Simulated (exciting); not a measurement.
K2HfF6, space group P-62m, F K edge of atom 7, with 2 Hf at 2.25 Å and 2 K at 2.64 Å (distorted tetrahedral, site symmetry m2m); the tensor is averaged over the atoms equivalent by symmetry. Method: exciting, all-electron LAPW+lo, LDA, exchange and screened direct term (singlet BSE), 2×2×4 shifted k points, 58 conduction bands, |G+q| up to 3 bohr⁻¹, full RPA screening with nempty = 92, Lorentzian half width 0.45 eV.

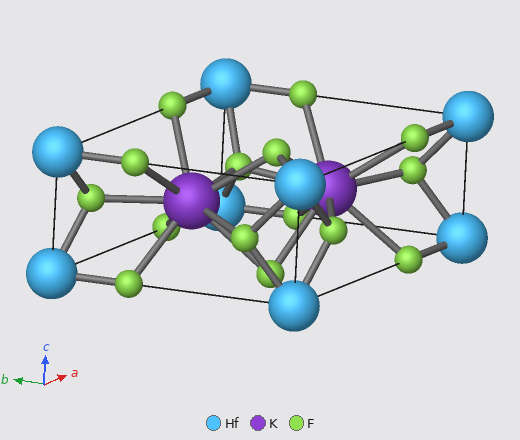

The structure (hafnium blue, potassium purple, fluorine green). Some periodic images of atoms are drawn too.

```xyz
9
Lattice="6.5204 0.0000 0.0000 -3.2602 5.6469 0.0000 0.0000 0.0000 3.5002" Properties=species:S:1:pos:R:3 pbc="T T T"
Hf    0.0000    0.0000    0.0000
K     0.0000    3.7646    1.7501
K     3.2602    1.8823    1.7501
F    -2.2228    3.8501    0.0000
F     1.0374    1.7968    0.0000
F     4.4457    0.0000    0.0000
F     1.4108    0.0000    1.7501
F     2.5548    4.4251    1.7501
F    -0.7054    1.2218    1.7501
```

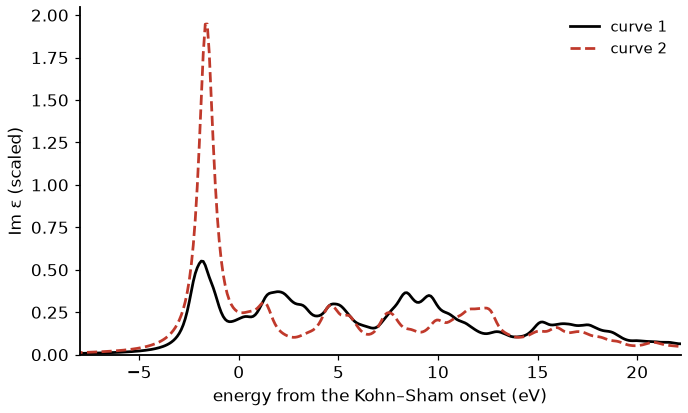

Energy from the Kohn–Sham onset, core level to the lowest empty state found on the meshes used; scaled to the maximum of the polarisation mean.

Question: The curves are the diagonal elements of Im ε for ε ∥ c and ⊥ c. Which is which?

Curve 1: ε ⊥ c, maxima -1.9 eV (0.55), 1.9 eV (0.37) and 8.4 eV (0.36); 5 lower ones aren't listed. Curve 2: ε ∥ c, maxima -1.6 eV (1.95), 1.2 eV (0.31) and 4.6 eV (0.29); 2 lower ones aren't listed. A K edge probes the empty p states along ε, which follow the bonds' lengths and directions.

Wall times in the study that this comes from, which may hold more runs than are used here (exciting, LDA, LAPW, K2HfF6, 9 atoms), all on 2 MPI ranks of Arm Neoverse V2, shared host:

| run | k-mesh | empty bands | runs | wall time |
| --- | --- | --- | --- | --- |
| SCF | 3×3×4 | – | 2 | 4 to 4.5 min each |
| core-level BSE | 2×2×4 | 58 | 1 | 20 min |

Each time is that of one step. Some steps read the files of earlier runs, which need not all be listed here.

[Banner, clock and machine lines of the logs are left out without a mark of their own.]

[Logs are printed without paths, hosts, clocks, repeated set-up lines and the standing remarks that a program may print on its own settings, such as how far it seeks lower states.]

[Hosts, paths, dates, database ids (printed as entryN), source tags and the programs' standing remarks are cut or masked in the printed files.]
